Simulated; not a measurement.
# Density of states of 1T-PtS₂ monolayer

1T-PtS₂ monolayer, a = 3.543 Å in the plane. A PBEsol calculation by the program (a plane-wave cutoff of 420 eV and 12 × 12 × 1 k-points). The curves are smoothed (Gaussian, σ = 0.15 eV). Zero is the top of the valence band. Much of the empty weight without a curve is what the projection leaves unassigned; the run counts them as Pt 6p, though other empty shells have a part in them.

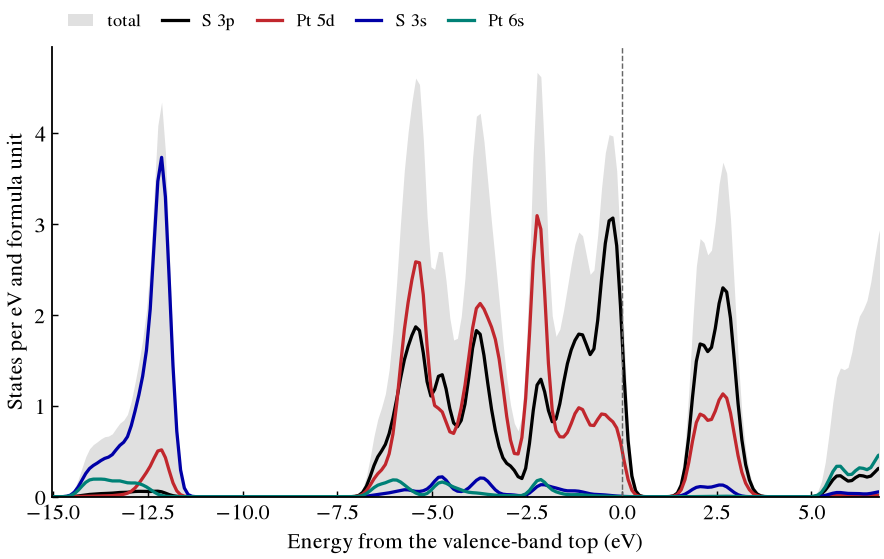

The uppermost 1 eV of the filled states is mainly S 3p (72 %) with Pt 5d (25 %). Above the gap of 1.8 eV, the first 1.5 eV of empty states are mainly S 3p (62 %) with Pt 5d (31 %). The filled states in the plot form two groups, 4.9 eV from each other: 18 electrons per formula unit between −6.7 and 0.0 eV (S 3p and Pt 5d lead) and 4 electrons per formula unit between −14.4 and −11.6 eV (S 3s leads).

PBEsol as a rule gives too small a gap. Spin–orbit coupling is left out; with Pt it would split and shift some states.

Measured cost: 2.7 s on 4 threads of Arm Neoverse V2, shared host (SCF, states at listed k-points and DOS, PBEsol, PtS2, 3 atoms, k-mesh 12×12×1, cutoff 420 eV).
